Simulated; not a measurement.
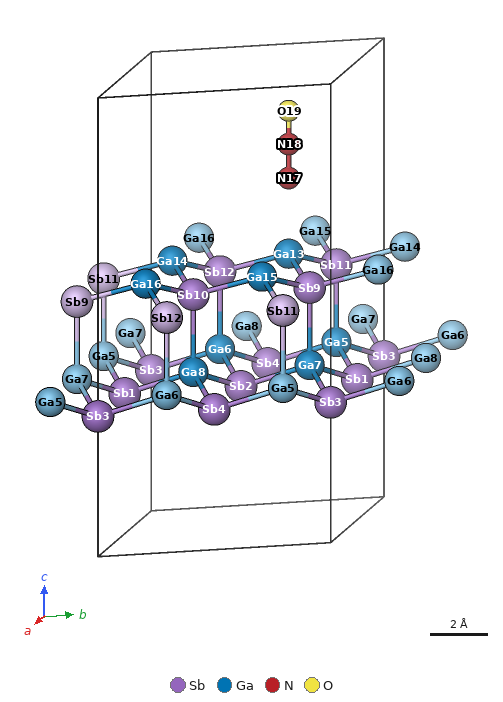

The starting structure (ball-and-stick view of the cell of the calculation, with the vacuum cut short, seen slightly off an axis; neighbours outside the cell are drawn fainter; atoms are numbered from 1 in the order of the input). An atom can appear more than once, as a periodic image.

**Geometry relaxation, with input and output: Ga₈Sb₈N₂O (part 1 of 3)**

- system: Ga₈Sb₈N₂O (slab, 19 atoms in the cell)
- method: DFT PBE+D3(BJ), scalar-relativistic, plane waves, PAW, no spin polarisation

The structure derives from an entry of the Crystallography Open Database. The input holds or restrains some coordinates. Forces given for the steps count only the free coordinates. It belongs to a series of runs on one base structure; here: 1 N2O a cell, inverted, over a top Ga site. Figures and captions count atoms from 1; the log counts them from 0 in places.

**What the program printed**
```
Engine: dft, aarch64-unknown-linux-gnu
Pseudopotentials: kind: paw
Pseudopotential: Sb, paw, valence charge 15, recommended cutoff 420 eV (normal), Sb.paw
Pseudopotential: Ga, paw, valence charge 13, recommended cutoff 420 eV (normal), Ga.paw
Pseudopotential: N, paw, valence charge 5, recommended cutoff 420 eV (normal), N.paw
Pseudopotential: O, paw, valence charge 6, recommended cutoff 420 eV (normal), O.paw
Functional definition: PBE
  parameter kappa = 0.804
  parameter beta = 0.06672455060314922
  exchange = pbe_x(kappa = kappa, mu = beta*pi^2/3)
  correlation = pbe_c(beta = beta)
Crystal: 19 atoms, lattice volume = 1617.710 Å³
Basis set: ecut = 420 eV, 31697 PW (Γ), exchange–correlation on 120×120×360 points (8 copies of the dense FFT grid, shifted against one another)
Bands: 144, of which v1, the nominal top of the filled ones, is band 120 counted from 1 (119 counted from 0)
Symmetry: 6 space group operations
Space group: P3m1 (ITA 156), of the structure as read, at distance tolerance 1.2e-4 Å
k-points: 3 of 9 (time reversal used)
Non-local potential: Sb, projectors of the file, l = 0: 2, l = 1: 2, l = 2: 2, l = 3: 2
Non-local potential: Ga, projectors of the file, l = 0: 2, l = 1: 2, l = 2: 3, l = 3: 1
Non-local potential: N, projectors of the file, l = 0: 2, l = 1: 2, l = 2: 1
Non-local potential: O, projectors of the file, l = 0: 2, l = 1: 2, l = 2: 1
PAW form: soft (Blöchl's): semilocal exchange-correlation on the pseudo side does not see the compensation charge
PAW one-centre angular grid: Sb, 590 points (default); XC on 64 Gauss nodes
PAW one-centre angular grid: Ga, 590 points (default); XC on 64 Gauss nodes
PAW one-centre angular grid: N, 110 points (default); XC on 64 Gauss nodes
PAW one-centre angular grid: O, 110 points (default); XC on 64 Gauss nodes
Initial density: superposition of atomic densities (neutral atoms: chi_scale 0, normalization atom), corrected by the library's trained network
Initial wavefunctions: pseudopotential atomic-orbital guess
Functional: x = pbe(κ = 0.804, μ = 0.2195149727645171), c = pbe(β = 0.06672455060314922)
SCF iter   1: F=—  HF=-83473.986077 eV  |F-HF|=—  |Δ(HF+E_count)|=         —  Δρ=3.35e-3  dr2=2.56e0  ethr=1.77e-3  p=0.122 e·Å  D=1.36e-2 V/Å  ΔV_dip=-0.34 eV  dr2_dipole=9.85e-1  V_vac-E_F(+/−)=4.45/4.79 eV  ⟨swp⟩=7.0  Hψ=1836  notcnv=0  defer=3
efield: sawtooth ramp at fractional position 0.9954 (placed from the atoms, in the widest stretch of the axis that holds none; the zero of the levels goes with the place), width 0.0400; the density the first Hamiltonian is built on has a dipole p = 0.122 e·Å; the dipole correction subtracts the counter field D = 1.36e-2 V/Å, which shifts the + side's vacuum level by -0.34 eV against the − side's; the planar-averaged density in the ramp window peaks in size at 4.9e-5 e/Å³
preconditioner: auto → Resta (q_TF=auto, 1.985 Å⁻¹)  ε∞=1.8  [insulator: Δε(μ)=0.452 eV  Ē_g=12.829 eV  σ=0.100 eV  W_gap=1.00  n_scr=224 (ndim 8)  ℏωp=11.5 eV  f_vac=0.645  D(μ)=0.02/eV (n_scr^D=0)  ε∞_Penn≈1.8  vacuum switching on, ρ_ref=1.2e-2 e/Å³]
SCF iter   2: F=—  HF=-83479.516404 eV  |F-HF|=—  |Δ(HF+E_count)|=    5.53e0  Δρ=4.07e-2  dr2=2.72e2  ethr=1.07e-3  p=1.394 e·Å  D=1.56e-1 V/Å  ΔV_dip=-3.88 eV  dr2_dipole=1.23e2  V_vac-E_F(+/−)=2.67/6.54 eV  ⟨swp⟩=3.0  Hψ=659  notcnv=0  defer=48  recentre
preconditioner: auto → LDOS  [metal: Δε(μ)=0.063 eV  Ē_g=12.513 eV  σ=0.100 eV  W_gap=0.32  n_scr=224 (ndim 8)  ℏωp=11.5 eV  f_vac=0.646  D(μ)=21.18/eV (n_scr^D=108)  β→1.0]
SCF iter   3: F=—  HF=-83473.907674 eV  |F-HF|=—  |Δ(HF+E_count)|=    5.61e0  Δρ=2.85e-3  dr2=1.82e0  ethr=1.07e-3  p=0.165 e·Å  D=1.85e-2 V/Å  ΔV_dip=-0.46 eV  dr2_dipole=7.08e-1  V_vac-E_F(+/−)=4.36/4.82 eV  ⟨swp⟩=3.0  Hψ=622  notcnv=0  defer=23
SCF iter   4: F=—  HF=-83473.775929 eV  |F-HF|=—  |Δ(HF+E_count)|=   1.32e-1  Δρ=1.97e-3  dr2=8.42e-1  ethr=7.59e-4  p=0.263 e·Å  D=2.94e-2 V/Å  ΔV_dip=-0.73 eV  dr2_dipole=3.65e-1  V_vac-E_F(+/−)=4.12/4.85 eV  ⟨swp⟩=1.7  Hψ=504  notcnv=0  defer=28
SCF iter   5: F=—  HF=-83473.682444 eV  |F-HF|=—  |Δ(HF+E_count)|=   9.35e-2  Δρ=2.69e-3  dr2=1.98e-1  ethr=3.51e-4  p=0.484 e·Å  D=5.41e-2 V/Å  ΔV_dip=-1.34 eV  dr2_dipole=4.45e-3  V_vac-E_F(+/−)=3.51/4.86 eV  ⟨swp⟩=2.3  Hψ=688  notcnv=0  defer=33
SCF iter   6: F=—  HF=-83473.663154 eV  |F-HF|=—  |Δ(HF+E_count)|=   1.93e-2  Δρ=2.35e-3  dr2=2.21e-1  ethr=8.24e-5  p=0.527 e·Å  D=5.89e-2 V/Å  ΔV_dip=-1.47 eV  dr2_dipole=3.45e-3  V_vac-E_F(+/−)=3.43/4.89 eV  ⟨swp⟩=2.0  Hψ=755  notcnv=0  defer=48
SCF iter   7: F=—  HF=-83473.643487 eV  |F-HF|=—  |Δ(HF+E_count)|=   1.97e-2  Δρ=1.23e-3  dr2=2.67e-2  ethr=8.24e-5  p=0.586 e·Å  D=6.55e-2 V/Å  ΔV_dip=-1.63 eV  dr2_dipole=6.45e-4  V_vac-E_F(+/−)=3.27/4.89 eV  ⟨swp⟩=2.0  Hψ=637  notcnv=0  defer=48
SCF iter   8: F=—  HF=-83473.639082 eV  |F-HF|=—  |Δ(HF+E_count)|=   4.41e-3  Δρ=4.71e-4  dr2=1.57e-2  ethr=1.11e-5  p=0.615 e·Å  D=6.88e-2 V/Å  ΔV_dip=-1.71 eV  dr2_dipole=2.36e-3  V_vac-E_F(+/−)=3.17/4.88 eV  ⟨swp⟩=3.0  Hψ=785  notcnv=0  defer=35
SCF iter   9: F=—  HF=-83473.638121 eV  |F-HF|=—  |Δ(HF+E_count)|=   9.62e-4  Δρ=2.37e-4  dr2=1.29e-2  ethr=6.56e-6  p=0.636 e·Å  D=7.11e-2 V/Å  ΔV_dip=-1.77 eV  dr2_dipole=5.12e-3  V_vac-E_F(+/−)=3.12/4.88 eV  ⟨swp⟩=2.0  Hψ=523  notcnv=0  defer=35
SCF iter  10: F=—  HF=-83473.637461 eV  |F-HF|=—  |Δ(HF+E_count)|=   6.60e-4  Δρ=1.42e-4  dr2=3.56e-3  ethr=5.38e-6  p=0.621 e·Å  D=6.94e-2 V/Å  ΔV_dip=-1.73 eV  dr2_dipole=1.02e-3  V_vac-E_F(+/−)=3.15/4.87 eV  ⟨swp⟩=1.0  Hψ=419  notcnv=0  defer=35
SCF iter  11: F=—  HF=-83473.637215 eV  |F-HF|=—  |Δ(HF+E_count)|=   2.46e-4  Δρ=4.30e-5  dr2=2.64e-4  ethr=1.48e-6  p=0.615 e·Å  D=6.88e-2 V/Å  ΔV_dip=-1.71 eV  dr2_dipole=6.57e-5  V_vac-E_F(+/−)=3.16/4.88 eV  ⟨swp⟩=1.0  Hψ=397  notcnv=0  defer=35
SCF iter  12: F=-83473.637199 eV  HF=-83473.637206 eV  |F-HF|=6.83e-6  |Δ(HF+E_count)|=   8.41e-6  Δρ=1.17e-5  dr2=8.36e-6  ethr=1.67e-8  p=0.615 e·Å  D=6.88e-2 V/Å  ΔV_dip=-1.71 eV  dr2_dipole=1.24e-6  V_vac-E_F(+/−)=3.16/4.87 eV  ⟨swp⟩=22.7  Hψ=4364  notcnv=0
SCF 1 converged in 12 iterations: F = -83473.637199 eV  dr2 = 8.36e-6
  greatest PAW one-centre occupation: 0.995 electrons in one spin orbital (limit 2), on the Sb atom at site 9 (counted from 0), in its partial waves of l = 2
relax step   1: F+E_penalty+E_count = -83473.63719942 eV  Δ(F+E_penalty+E_count) = +0.000e0 eV  max|allowed force component| = 7.300e0 eV/Å  Δτ_max = 0.0000 Å  (12 SCF iters, dr2 threshold 4.00e-5 eV, accepted)
Initial density: handed on by an earlier stage of this run
Initial wavefunctions: those handed on with the density
iter 1 solved again at ethr=5.73e-5 eV; its pass at ethr=3.10e-3 eV (dr2=1.38e-1 eV) is discarded
SCF iter   1: F=—  HF=-83474.078861 eV  |F-HF|=—  |Δ(HF+E_count)|=         —  Δρ=3.76e-3  dr2=1.37e-1  ethr=5.73e-5  p=0.615 e·Å  D=6.88e-2 V/Å  ΔV_dip=-1.71 eV  dr2_dipole=3.23e-3  V_vac-E_F(+/−)=3.18/4.89 eV  ⟨swp⟩=2.0  Hψ=1450  notcnv=0  defer=35
efield: sawtooth ramp at fractional position 0.9954 (handed on by an earlier solve), width 0.0400; the density the first Hamiltonian is built on has a dipole p = 0.615 e·Å; the dipole correction subtracts the counter field D = 6.88e-2 V/Å, which shifts the + side's vacuum level by -1.71 eV against the − side's; the planar-averaged density in the ramp window peaks in size at 4.8e-6 e/Å³
preconditioner: auto → LDOS  [metal: Δε(μ)=0.048 eV  Ē_g=12.721 eV  σ=0.100 eV  W_gap=0.26  n_scr=224 (ndim 8)  ℏωp=11.5 eV  f_vac=0.646  D(μ)=6.12/eV (n_scr^D=6)  β→1.0]
SCF iter   2: F=—  HF=-83474.078452 eV  |F-HF|=—  |Δ(HF+E_count)|=   4.09e-4  Δρ=3.11e-3  dr2=1.44e-1  ethr=5.69e-5  p=0.604 e·Å  D=6.76e-2 V/Å  ΔV_dip=-1.68 eV  dr2_dipole=1.24e-5  V_vac-E_F(+/−)=3.18/4.86 eV  ⟨swp⟩=3.0  Hψ=909  notcnv=0  defer=35
SCF iter   3: F=—  HF=-83474.054387 eV  |F-HF|=—  |Δ(HF+E_count)|=   2.41e-2  Δρ=2.16e-3  dr2=1.02e-1  ethr=5.69e-5  p=0.568 e·Å  D=6.36e-2 V/Å  ΔV_dip=-1.58 eV  dr2_dipole=1.18e-3  V_vac-E_F(+/−)=3.30/4.88 eV  ⟨swp⟩=3.0  Hψ=765  notcnv=0  defer=37
SCF iter   4: F=—  HF=-83474.038268 eV  |F-HF|=—  |Δ(HF+E_count)|=   1.61e-2  Δρ=4.42e-4  dr2=2.62e-3  ethr=4.24e-5  p=0.596 e·Å  D=6.66e-2 V/Å  ΔV_dip=-1.66 eV  dr2_dipole=5.19e-5  V_vac-E_F(+/−)=3.23/4.88 eV  ⟨swp⟩=2.0  Hψ=640  notcnv=0  defer=37
SCF iter   5: F=—  HF=-83474.037955 eV  |F-HF|=—  |Δ(HF+E_count)|=   3.12e-4  Δρ=1.66e-4  dr2=4.48e-4  ethr=1.09e-6  p=0.593 e·Å  D=6.64e-2 V/Å  ΔV_dip=-1.65 eV  dr2_dipole=3.63e-7  V_vac-E_F(+/−)=3.23/4.88 eV  ⟨swp⟩=3.0  Hψ=616  notcnv=0  defer=36
SCF iter   6: F=-83474.037916 eV  HF=-83474.037935 eV  |F-HF|=1.81e-5  |Δ(HF+E_count)|=   2.07e-5  Δρ=6.12e-5  dr2=6.74e-5  ethr=4.17e-8  p=0.595 e·Å  D=6.65e-2 V/Å  ΔV_dip=-1.65 eV  dr2_dipole=6.47e-8  V_vac-E_F(+/−)=3.23/4.88 eV  ⟨swp⟩=19.7  Hψ=4207  notcnv=0
SCF 2 converged in 6 iterations: F = -83474.037916 eV  dr2 = 6.74e-5
relax step   2: F+E_penalty+E_count = -83474.03791644 eV  Δ(F+E_penalty+E_count) = -4.007e-1 eV  max|allowed force component| = 2.042e0 eV/Å  Δτ_max = 0.1047 Å  (6 SCF iters, dr2 threshold 1.00e-4 eV, accepted)
SCF iter   1: F=—  HF=-83474.101911 eV  |F-HF|=—  |Δ(HF+E_count)|=         —  Δρ=5.70e-3  dr2=1.77e-1  ethr=8.71e-4  p=0.595 e·Å  D=6.65e-2 V/Å  ΔV_dip=-1.65 eV  dr2_dipole=7.70e-3  V_vac-E_F(+/−)=3.24/4.90 eV  ⟨swp⟩=3.0  Hψ=976  notcnv=0  defer=44
efield: sawtooth ramp at fractional position 0.9954 (handed on by an earlier solve), width 0.0400; the density the first Hamiltonian is built on has a dipole p = 0.595 e·Å; the dipole correction subtracts the counter field D = 6.65e-2 V/Å, which shifts the + side's vacuum level by -1.65 eV against the − side's; the planar-averaged density in the ramp window peaks in size at 4.7e-6 e/Å³
preconditioner: auto → LDOS  [insulator: Δε(μ)=0.424 eV  Ē_g=12.748 eV  σ=0.100 eV  W_gap=0.50  n_scr=224 (ndim 8)  ℏωp=11.5 eV  f_vac=0.645  D(μ)=6.47/eV (n_scr^D=12)  ε∞_Penn≈1.8  β→1.0]
SCF iter   2: F=—  HF=-83474.145085 eV  |F-HF|=—  |Δ(HF+E_count)|=   4.32e-2  Δρ=4.57e-3  dr2=3.90e-1  ethr=7.36e-5  p=0.579 e·Å  D=6.47e-2 V/Å  ΔV_dip=-1.61 eV  dr2_dipole=5.15e-5  V_vac-E_F(+/−)=3.25/4.85 eV  ⟨swp⟩=3.0  Hψ=915  notcnv=0  defer=48
SCF iter   3: F=—  HF=-83474.176363 eV  |F-HF|=—  |Δ(HF+E_count)|=   3.13e-2  Δρ=5.79e-3  dr2=6.97e-1  ethr=7.36e-5  p=0.478 e·Å  D=5.35e-2 V/Å  ΔV_dip=-1.33 eV  dr2_dipole=1.38e-2  V_vac-E_F(+/−)=3.55/4.88 eV  ⟨swp⟩=3.0  Hψ=868  notcnv=0  defer=48
SCF iter   4: F=—  HF=-83474.125090 eV  |F-HF|=—  |Δ(HF+E_count)|=   5.13e-2  Δρ=4.26e-3  dr2=3.69e-1  ethr=7.36e-5  p=0.499 e·Å  D=5.59e-2 V/Å  ΔV_dip=-1.39 eV  dr2_dipole=7.06e-3  V_vac-E_F(+/−)=3.50/4.89 eV  ⟨swp⟩=2.0  Hψ=557  notcnv=0  defer=45
SCF iter   5: F=—  HF=-83474.066246 eV  |F-HF|=—  |Δ(HF+E_count)|=   5.88e-2  Δρ=8.24e-4  dr2=1.41e-2  ethr=7.36e-5  p=0.547 e·Å  D=6.11e-2 V/Å  ΔV_dip=-1.52 eV  dr2_dipole=2.04e-4  V_vac-E_F(+/−)=3.36/4.88 eV  ⟨swp⟩=3.0  Hψ=630  notcnv=0  defer=45
SCF iter   6: F=—  HF=-83474.064151 eV  |F-HF|=—  |Δ(HF+E_count)|=   2.09e-3  Δρ=1.17e-4  dr2=2.52e-4  ethr=5.89e-6  p=0.555 e·Å  D=6.21e-2 V/Å  ΔV_dip=-1.54 eV  dr2_dipole=8.43e-6  V_vac-E_F(+/−)=3.34/4.88 eV  ⟨swp⟩=2.0  Hψ=697  notcnv=0  defer=46
SCF iter   7: F=-83474.064110 eV  HF=-83474.064112 eV  |F-HF|=2.53e-6  |Δ(HF+E_count)|=   3.89e-5  Δρ=1.62e-5  dr2=5.84e-6  ethr=4.17e-8  p=0.556 e·Å  D=6.22e-2 V/Å  ΔV_dip=-1.55 eV  dr2_dipole=4.23e-7  V_vac-E_F(+/−)=3.34/4.88 eV  ⟨swp⟩=18.3  Hψ=4073  notcnv=0
SCF 3 converged in 7 iterations: F = -83474.064110 eV  dr2 = 5.84e-6
relax step   3: F+E_penalty+E_count = -83474.06410989 eV  Δ(F+E_penalty+E_count) = -2.619e-2 eV  max|allowed force component| = 8.518e-1 eV/Å  Δτ_max = 0.1080 Å  (7 SCF iters, dr2 threshold 1.00e-4 eV, accepted)
SCF iter   1: F=—  HF=-83474.070391 eV  |F-HF|=—  |Δ(HF+E_count)|=         —  Δρ=1.60e-3  dr2=1.18e-2  ethr=3.61e-5  p=0.556 e·Å  D=6.22e-2 V/Å  ΔV_dip=-1.55 eV  dr2_dipole=1.04e-4  V_vac-E_F(+/−)=3.34/4.88 eV  ⟨swp⟩=3.0  Hψ=787  notcnv=0  defer=50
efield: sawtooth ramp at fractional position 0.9954 (handed on by an earlier solve), width 0.0400; the density the first Hamiltonian is built on has a dipole p = 0.556 e·Å; the dipole correction subtracts the counter field D = 6.22e-2 V/Å, which shifts the + side's vacuum level by -1.55 eV against the − side's; the planar-averaged density in the ramp window peaks in size at 4.6e-6 e/Å³
preconditioner: auto → LDOS  [metal: Δε(μ)=0.050 eV  Ē_g=12.750 eV  σ=0.100 eV  W_gap=0.27  n_scr=224 (ndim 8)  ℏωp=11.5 eV  f_vac=0.645  D(μ)=6.10/eV (n_scr^D=6)  β→1.0]
SCF iter   2: F=—  HF=-83474.074518 eV  |F-HF|=—  |Δ(HF+E_count)|=   4.13e-3  Δρ=1.38e-3  dr2=2.76e-2  ethr=4.91e-6  p=0.561 e·Å  D=6.28e-2 V/Å  ΔV_dip=-1.56 eV  dr2_dipole=1.41e-5  V_vac-E_F(+/−)=3.32/4.88 eV  ⟨swp⟩=3.0  Hψ=862  notcnv=0  defer=48
SCF iter   3: F=—  HF=-83474.073130 eV  |F-HF|=—  |Δ(HF+E_count)|=   1.39e-3  Δρ=1.21e-3  dr2=2.87e-2  ethr=4.91e-6  p=0.541 e·Å  D=6.05e-2 V/Å  ΔV_dip=-1.50 eV  dr2_dipole=4.63e-4  V_vac-E_F(+/−)=3.38/4.88 eV  ⟨swp⟩=3.0  Hψ=706  notcnv=0  defer=48
SCF iter   4: F=—  HF=-83474.069353 eV  |F-HF|=—  |Δ(HF+E_count)|=   3.78e-3  Δρ=5.91e-4  dr2=5.68e-3  ethr=4.91e-6  p=0.551 e·Å  D=6.17e-2 V/Å  ΔV_dip=-1.53 eV  dr2_dipole=4.27e-5  V_vac-E_F(+/−)=3.35/4.88 eV  ⟨swp⟩=2.0  Hψ=691  notcnv=0  defer=48
SCF iter   5: F=—  HF=-83474.068170 eV  |F-HF|=—  |Δ(HF+E_count)|=   1.18e-3  Δρ=1.16e-4  dr2=2.25e-4  ethr=2.37e-6  p=0.555 e·Å  D=6.21e-2 V/Å  ΔV_dip=-1.54 eV  dr2_dipole=8.26e-7  V_vac-E_F(+/−)=3.34/4.88 eV  ⟨swp⟩=2.0  Hψ=577  notcnv=0  defer=48
SCF iter   6: F=-83474.068124 eV  HF=-83474.068126 eV  |F-HF|=2.64e-6  |Δ(HF+E_count)|=   4.32e-5  Δρ=1.69e-5  dr2=3.95e-6  ethr=2.36e-8  p=0.556 e·Å  D=6.22e-2 V/Å  ΔV_dip=-1.55 eV  dr2_dipole=4.41e-8  V_vac-E_F(+/−)=3.34/4.88 eV  ⟨swp⟩=17.0  Hψ=3938  notcnv=0
SCF 4 converged in 6 iterations: F = -83474.068124 eV  dr2 = 3.95e-6
relax step   4: F+E_penalty+E_count = -83474.06812368 eV  Δ(F+E_penalty+E_count) = -4.014e-3 eV  max|allowed force component| = 2.812e-2 eV/Å  Δτ_max = 0.0232 Å  (6 SCF iters, dr2 threshold 5.68e-5 eV, accepted)
iter 1 solved again at ethr=1.64e-9 eV; its pass at ethr=3.10e-3 eV (dr2=3.94e-6 eV) is discarded
```

The PBE+D3(BJ) relaxation behind this (19 atoms in its input) took 2.5 min of wall time on 4 threads of Arm Neoverse V1, with a peak memory of 3.2 GiB. Command: `dft run input.yaml --threads 4 --pin off --max-ram 10240MiB --backend cpu --events-out ev --progress --plain --runs-dir out`. The host was shared, and the program was a development build.
